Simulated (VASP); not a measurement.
# Electron bands of ZnSe, by element

Stilleite (ZnSe) in the cubic space group F4̄3m; a = 5.668 Å. Computed with PBE0 in VASP (a plane-wave cutoff of 350 eV and 5 × 5 × 5 k-points). The size of the dots shows how much of each state lies on each element, as shares of the weight projected on atoms.

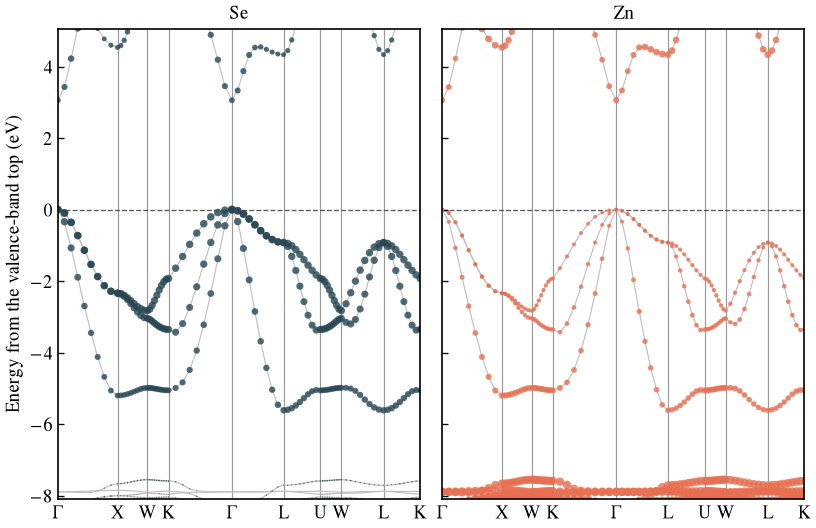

At the valence-band top, at Γ, 81 % of the weight lies on Se and 19 % on Zn. At the conduction-band bottom, at Γ, 53 % of the weight lies on Zn and 47 % on Se. Both band edges lie at Γ on this path. The gap is 3.06 eV and direct on this path, to within 0.01 eV. The run leaves out spin–orbit coupling, which splits some of these bands by up to a few tenths of an eV.

Measured cost: 2.8 min on 4 MPI ranks of Intel Xeon 6975P-C (Granite Rapids), shared host (VASP, SCF and bands, PBE0, ZnSe, 2 atoms, k-mesh 5×5×5, cutoff 350 eV).
